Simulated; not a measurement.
Run report: HfGeRh, single-point calculation

The run: single-point calculation of HfGeRh (P-62m, 9 atoms in the cell). Method and program: DFT PBEsol, scalar-relativistic, plane waves, PAW, no spin polarisation.

The structure derives from a Materials Project entry. Figures and captions count atoms from 1; the log counts them from 0 in places.

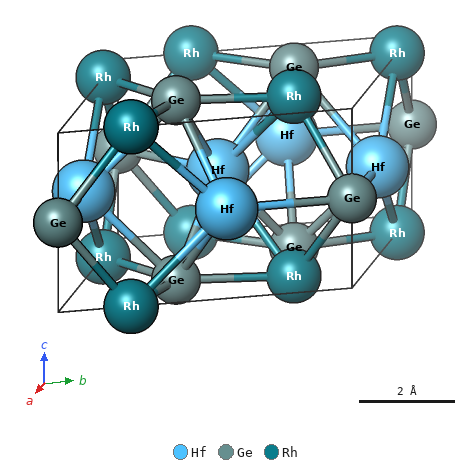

Figure 1. The input geometry (ball-and-stick view of the cell of the calculation, seen slightly off an axis).

Key numbers

- outcome: converged
- space group (tolerance 0.01 Å): P-62m (189)
- electrons treated: 171
- free energy: −78579.0696 eV
- Fermi energy: 19.912 eV
- gap on the k-point mesh: none (metallic)
- largest force (length of the vector): 0.140 eV/Å
- hardware: 2 threads of Arm Neoverse N1, 98 GiB of memory available, shared host
- wall time: 1.9 min (CPU time 3.9 min)
- peak memory: 0.87 GiB

Spin–orbit coupling is left out, which matters for Hf.

Input file
```yaml
crystal:
  lattice:
    - [6.5702973738, 0.0, 0.0]
    - [-3.2851486869, 5.6900444361, 0.0]
    - [0.0, 0.0, 3.91357124]
  atoms:
    - { symbol: Hf, position: [0.42632902, 0.42632902, 0.5] }
    - { symbol: Hf, position: [0.57367098, 0.0, 0.5] }
    - { symbol: Hf, position: [0.0, 0.57367098, 0.5] }
    - { symbol: Ge, position: [0.66666667, 0.33333333, 0.0] }
    - { symbol: Ge, position: [0.33333333, 0.66666667, 0.0] }
    - { symbol: Ge, position: [0.0, 0.0, 0.5] }
    - { symbol: Rh, position: [0.7515783, 0.7515783, 0.0] }
    - { symbol: Rh, position: [0.24842171, 0.0, 0.0] }
    - { symbol: Rh, position: [0.0, 0.24842171, 0.0] }
basis:
  ecutwfc: 420
  fft_grid_basis: typed
kpoints:
  mp_grid: { grid: [6, 6, 10] }
hamiltonian:
  xc: pbesol
  pseudopotentials: { kind: paw }
scf:
  occupations: { method: gaussian, width: 0.05 }
  n_extra_bands: 9
output:
  forces: true
  stress: false
  eigenvalues: true
  bader: false
  write_density: false
  volumetric_format: npy
  band_densities:
    - { e_range: [-0.25, 0.25] }
    - { e_range: [-1.2, 0.0] }
    - { e_range: [0.0, 1.2] }
    - { e_range: [-6.28, -4.17] }
    - { e_range: [-4.17, -2.09] }
    - { e_range: [-11.48, -8.82] }
    - { e_range: [-12.33, -12.2] }
  dos:
    e_range: [-30, 8]
    de: 0.02
    method: { smearing: { sigma: 0.03, scheme: gaussian } }
    projected: { site_lists: { Ge: [Ge], Hf: [Hf], Rh: [Rh] } }
checkpoint:
  read: start.run
  write: ck
  compress: false
  write_wavefunctions: false
  write_every: 100000
```

Command:
```bash
dft run input.yaml --threads 2 --pin off --max-ram 4096MiB --backend cpu --events-out ev --progress --plain --runs-dir out
```

Output
```
scf.n_extra_bands = 9 over 86 filled bands (N_el = 171.0): the run solves 95 bands
Engine: dft, aarch64-unknown-linux-gnu
Pseudopotentials: kind: paw
Pseudopotential: Hf, paw, valence charge 26, recommended cutoff 420 eV (normal), Hf.paw
Pseudopotential: Ge, paw, valence charge 14, recommended cutoff 420 eV (normal), Ge.paw
Pseudopotential: Rh, paw, valence charge 17, recommended cutoff 420 eV (normal), Rh.paw
Functional definition: PBEsol
  exchange = pbesol_x
  correlation = pbesol_c
Crystal: 9 atoms, lattice volume = 146.310 Å³
Basis set: ecut = 420 eV, 2833 PW (Γ), exchange–correlation on 90×90×54 points (8 copies of the dense FFT grid, shifted against one another)
Bands: 95, of which v1, the nominal top of the filled ones, is band 86 counted from 1 (85 counted from 0)
Symmetry: 12 space group operations
Space group: P-62m (ITA 189), of the structure as read, at distance tolerance 5.3e-5 Å
k-points: 42 of 360 (time reversal used)
Non-local potential: Hf, projectors of the file, l = 0: 3, l = 1: 2, l = 2: 2, l = 3: 3
Non-local potential: Ge, projectors of the file, l = 0: 2, l = 1: 2, l = 2: 3, l = 3: 1
Non-local potential: Rh, projectors of the file, l = 0: 3, l = 1: 2, l = 2: 2, l = 3: 1
PAW form: soft (Blöchl's): semilocal exchange-correlation on the pseudo side does not see the compensation charge
PAW frozen core: Hf, regenerated for the run's functional, and the local potential with it (the file was generated under x = pbe(κ = 0.804, μ = 0.2195149727645171), c = pbe(β = 0.06672455060314922))
PAW frozen core: Ge, regenerated for the run's functional, and the local potential with it (the file was generated under x = pbe(κ = 0.804, μ = 0.2195149727645171), c = pbe(β = 0.06672455060314922))
PAW frozen core: Rh, regenerated for the run's functional, and the local potential with it (the file was generated under x = pbe(κ = 0.804, μ = 0.2195149727645171), c = pbe(β = 0.06672455060314922))
PAW one-centre angular grid: Hf, 590 points (default); XC on 64 Gauss nodes
PAW one-centre angular grid: Ge, 590 points (default); XC on 64 Gauss nodes
PAW one-centre angular grid: Rh, 590 points (default); XC on 64 Gauss nodes
Initial density: read from a saved state, or passed on in memory by an earlier SCF of this step, an earlier step, the calling program or the single point that the run made first
Stability of the state it starts from, as read at its close in the unpolarized treatment: not read negative (Ritz values of 1 − χ₀K, real part plus size of imaginary part, from 1.1 to 1.2, by its mixing steps under the symmetry group of the SCF that read it)
Initial wavefunctions: pseudopotential atomic-orbital guess
Functional: x = pbesol(κ = 0.804, μ = 0.12345679012345678), c = pbesol(β = 0.046)
iter 1 solved again at ethr=4.89e-8 eV; its pass at ethr=3.10e-3 eV (dr2=8.36e-5 eV) is discarded
SCF iter   1: F=—  HF=-78579.069608 eV  |F-HF|=—  |Δ(HF+E_count)|=         —  Δρ=4.77e-6  dr2=8.70e-8  ethr=4.89e-8  ⟨swp⟩=3.0  Hψ=24193  notcnv=0
preconditioner: auto → Kerker (q_TF=auto, 2.800 Å⁻¹)  [metal: Δε(μ)=0.004 eV  Ē_g=15.963 eV  σ=0.050 eV  W_gap=0.04  n_scr=56 (ndim 8)  ℏωp=36.5 eV  f_vac=0.000  D(μ)=8.10/eV (n_scr^D=68)]
SCF iter   2: F=-78579.069608 eV  HF=-78579.069608 eV  |F-HF|=3.47e-8  |Δ(HF+E_count)|=   1.67e-8  Δρ=2.99e-6  dr2=4.18e-8  ethr=5.09e-11  ⟨swp⟩=7.0  Hψ=18045  notcnv=0
SCF 1 converged in 2 iterations: F = -78579.069608 eV  dr2 = 4.18e-8
  greatest PAW one-centre occupation: 1.000 electrons in one spin orbital (limit 2), on the Rh atom at site 8 (counted from 0), in its partial waves of l = 0
NSCF: frozen V_eff on 42 k-points
SCF converged after 2 iterations
Free energy (F): -78579.069608 eV
Harris-Foulkes:  -78579.069608 eV  (|F-HF|=3.47e-8)
Internal energy: -78579.059484 eV  (E = F + TS)
E sigma→0 (E₀):  -78579.064546 eV
Entropy (-TS):   -0.010123 eV (-1.125 meV/atom)
Fermi energy:    19.912485 eV
--- Per-component energies (eV) ---
  E_band       = -272.764619
  E_kinetic    = 3335.040755
  E_local      = -25412.558365  (includes V_loc(G=0)·N_el)
  E_nonlocal   = -1383.253217
  E_hartree    = 11259.813915
  E_xc         = -1785.896225
  E_vxc        = -1834.419475  (∫ρ·V_xc dr)
  E_paw        = -36932.490103  (= ΣΔE_a)
  E_vpaw       = 2502.794342  (= ΣTr[D̂ρ^β])
  E_aug_tail   = 0.003610  (compensation charges beyond the density's cutoff)
  E_ewald      = -27667.055538
  E_core_change = 7.335683  (= ΣΔE_core)
  E_smearing   = -0.010123  (= −TS)
  E_closure    = 0.000000  (closes the sum)
  Σ components = -78579.069608   (vs F -78579.069608, Δ=0.00e0)
--- Forces (eV/Å), atoms counted from 1 ---
  atom   1  Hf    -0.02303132    -0.03989141     0.00000000
  atom   2  Hf     0.04606263    -0.00000000    -0.00000000
  atom   3  Hf    -0.02303132     0.03989141     0.00000000
  atom   4  Ge     0.00000000    -0.00000000     0.00000000
  atom   5  Ge    -0.00000000     0.00000000     0.00000000
  atom   6  Ge    -0.00000000     0.00000000    -0.00000000
  atom   7  Rh     0.07002274     0.12128294    -0.00000000
  atom   8  Rh    -0.14004548     0.00000000    -0.00000000
  atom   9  Rh     0.07002274    -0.12128294    -0.00000000
  max |Σ_I F_I| component: 1.39e-16 eV/Å
--- Band table (eV; the first three rows and the last of 42) ---
  k-point 0: bands = ["-58.6233", "-58.6080", "-58.6080", "-42.3791", "-42.3668", "-42.3668", "-26.7704", "-26.6436", "-26.6436", "-26.5290", "-26.5290", "-26.4895", "-26.4795", "-26.4599", "-26.4599", "-11.1945", "-11.1107", "-11.1107", "-11.0856", "-11.0558", "-11.0558", "-10.9942", "-10.9047", "-10.9047", "-4.5617", "-4.5617", "-4.5279", "-4.5279", "-4.5158", "-4.2915", "-4.2915", "-4.2820", "-4.2820", "-4.2759", "-4.2759", "-4.2606", "-4.2606", "-4.2603", "-4.2478", "7.6117", "7.6189", "7.6283", "7.6283", "7.6348", "7.6386", "7.6386", "7.6395", "7.6395", "7.6552", "7.6577", "7.6577", "7.6669", "7.6679", "7.6679", "7.6704", "7.6724", "7.6724", "7.6736", "7.6749", "7.6749", "8.4661", "10.2914", "11.0591", "14.3537", "14.3537", "14.9078", "15.0600", "15.0600", "15.5662", "15.9018", "16.2157", "16.2157", "16.9602", "16.9602", "16.9670", "16.9670", "17.1274", "17.3408", "17.3408", "18.0258", "18.0258", "19.2007", "19.2396", "19.5986", "19.6254", "20.1515", "20.1515", "21.0947", "21.0947", "21.1079", "21.1079", "21.7046", "22.8288", "22.8288", "22.8378"]
  k-point 1: bands = ["-58.6233", "-58.6080", "-58.6080", "-42.3790", "-42.3667", "-42.3667", "-26.7703", "-26.6437", "-26.6437", "-26.5290", "-26.5290", "-26.4894", "-26.4800", "-26.4604", "-26.4604", "-11.1931", "-11.1101", "-11.1101", "-11.0923", "-11.0605", "-11.0605", "-10.9940", "-10.9045", "-10.9045", "-4.5616", "-4.5616", "-4.5281", "-4.5281", "-4.5151", "-4.2912", "-4.2912", "-4.2826", "-4.2826", "-4.2742", "-4.2742", "-4.2619", "-4.2619", "-4.2593", "-4.2476", "7.6135", "7.6209", "7.6290", "7.6290", "7.6340", "7.6390", "7.6390", "7.6391", "7.6391", "7.6536", "7.6573", "7.6573", "7.6665", "7.6680", "7.6680", "7.6705", "7.6721", "7.6721", "7.6738", "7.6753", "7.6753", "8.5759", "10.3311", "11.0078", "14.4578", "14.4578", "14.8890", "15.1291", "15.1291", "15.5029", "15.9469", "16.2344", "16.2344", "16.7490", "16.7490", "16.9543", "16.9543", "17.0577", "17.3247", "17.3247", "18.2148", "18.2148", "18.4509", "19.4941", "19.6270", "19.8343", "20.2324", "20.2324", "20.7348", "20.7348", "21.4152", "21.4152", "21.7604", "22.4469", "22.6417", "22.6417"]
  k-point 2: bands = ["-58.6232", "-58.6079", "-58.6079", "-42.3788", "-42.3665", "-42.3665", "-26.7700", "-26.6438", "-26.6438", "-26.5288", "-26.5288", "-26.4893", "-26.4814", "-26.4618", "-26.4618", "-11.1895", "-11.1096", "-11.1088", "-11.1088", "-11.0725", "-11.0725", "-10.9936", "-10.9041", "-10.9041", "-4.5613", "-4.5613", "-4.5285", "-4.5285", "-4.5136", "-4.2902", "-4.2902", "-4.2836", "-4.2836", "-4.2701", "-4.2701", "-4.2655", "-4.2655", "-4.2568", "-4.2470", "7.6185", "7.6252", "7.6309", "7.6309", "7.6321", "7.6378", "7.6378", "7.6400", "7.6400", "7.6498", "7.6561", "7.6561", "7.6652", "7.6684", "7.6684", "7.6706", "7.6713", "7.6713", "7.6741", "7.6762", "7.6762", "8.8931", "10.4335", "10.8782", "14.7355", "14.7355", "14.8327", "15.2400", "15.2897", "15.2897", "16.0601", "16.2223", "16.2223", "16.5931", "16.5931", "16.7694", "16.7694", "16.8556", "17.3797", "17.3797", "17.8295", "18.4806", "18.4806", "19.2726", "19.6168", "20.0955", "20.2065", "20.2065", "20.5933", "20.5933", "21.3007", "21.6103", "21.6103", "22.1756", "22.2663", "22.2663"]
  k-point 41: bands = ["-58.6230", "-58.6079", "-58.6079", "-42.3720", "-42.3720", "-42.3658", "-26.7688", "-26.6440", "-26.6440", "-26.5295", "-26.5295", "-26.4880", "-26.4861", "-26.4649", "-26.4649", "-11.1281", "-11.1281", "-11.1060", "-11.1054", "-11.1054", "-11.0736", "-10.9857", "-10.9857", "-10.9377", "-4.5598", "-4.5598", "-4.5294", "-4.5294", "-4.5087", "-4.2870", "-4.2854", "-4.2854", "-4.2836", "-4.2756", "-4.2688", "-4.2688", "-4.2614", "-4.2476", "-4.2476", "7.6299", "7.6313", "7.6313", "7.6331", "7.6331", "7.6337", "7.6408", "7.6408", "7.6432", "7.6441", "7.6441", "7.6564", "7.6629", "7.6629", "7.6671", "7.6674", "7.6674", "7.6686", "7.6785", "7.6855", "7.6855", "10.4010", "10.5891", "10.5891", "13.6939", "14.2418", "14.2418", "15.5814", "15.6293", "15.6293", "16.2873", "16.2873", "16.4362", "16.9669", "17.0329", "17.3536", "17.3536", "17.3619", "17.3917", "17.3917", "17.7571", "17.7571", "18.2744", "18.2744", "18.2964", "18.2964", "18.5001", "20.2871", "21.3862", "21.7772", "22.2564", "22.2564", "22.2663", "22.2663", "22.9247", "22.9247"]
--- Band densities, each state counted as filled ---
  window                                       electrons  max residual (eV)  cut levels
  e_range: [-0.25, 0.25]                        2.761111             3.5e-4           0
  e_range: [-1.2, 0]                            5.127778             2.3e-6           0
  e_range: [0, 1.2]                             5.894444             2.3e-6           0
  e_range: [-6.28, -4.17]                      11.155556             2.3e-6           0
  e_range: [-4.17, -2.09]                      21.533333             2.3e-6           0
  e_range: [-11.48, -8.82]                      6.000000             2.3e-6           0
  e_range: [-12.33, -12.2]                     42.000000             5.9e-7           0
```

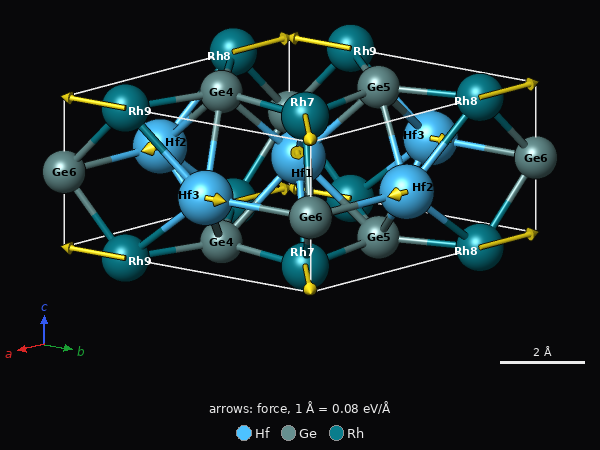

Figure 2. Forces on the atoms as yellow arrows (ball-and-stick view of the cell of the calculation, seen at an oblique angle; atoms are numbered from 1 in the order of the input). The largest act on all 3 Rh atoms (0.14 eV/Å); all 3 Hf atoms (0.05 eV/Å). The geometry is not a stationary point of this energy.

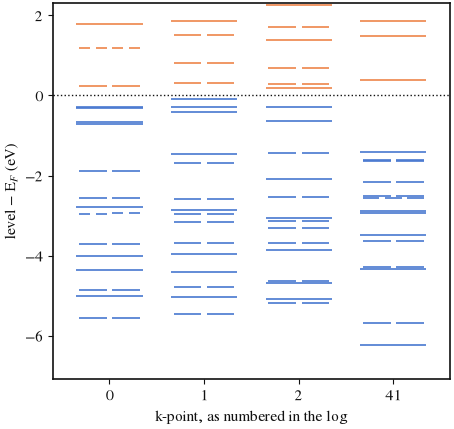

Figure 3. Kohn–Sham levels near the Fermi level (dotted) at the few k-points that the log prints; levels within 0.02 eV of each other stand side by side. The system is metallic on the full mesh.
